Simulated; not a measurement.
# Spin-resolved density of states of AlNi₃

AlNi₃ (space group Pm3̄m, No. 221), with a = 3.523 Å. Calculated with the LDA functional (a plane-wave cutoff of 420 eV and 10 × 10 × 10 k-points); the density of states was taken on 18 × 18 × 18 k-points. Moments: Ni 0.2 μB, all in one direction. Other orders can lie lower.

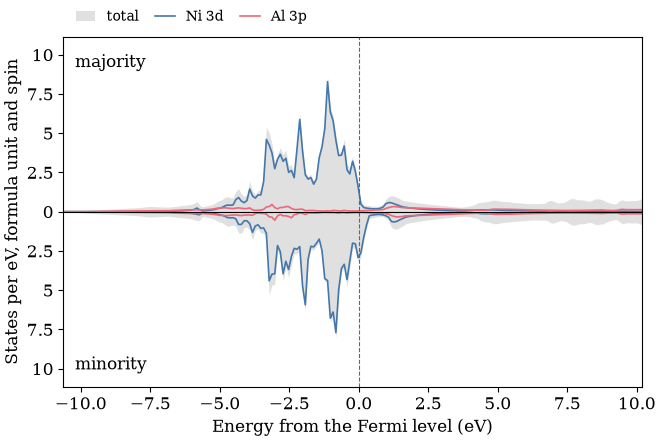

Filled majority states outnumber filled minority ones by 0.49 per formula unit: that is the net spin moment in μB. At the Fermi level the two spins have 1.5 (majority) and 3.1 (minority) states per eV and formula unit. Minority states prevail there. Averaged over filled and empty states, the Ni 3d states of the two spins are centred at −1.55 and −1.37 eV, an exchange splitting of 0.18 eV. Functionals of this kind give a moment to some metals in which none is measured.

Run time: 23 s on 2 threads of Arm Neoverse V2, shared host (SCF, bands and DOS, LDA, spin-polarised, AlNi3, 4 atoms, k-mesh 10×10×10, cutoff 420 eV, dense mesh 18×18×18).
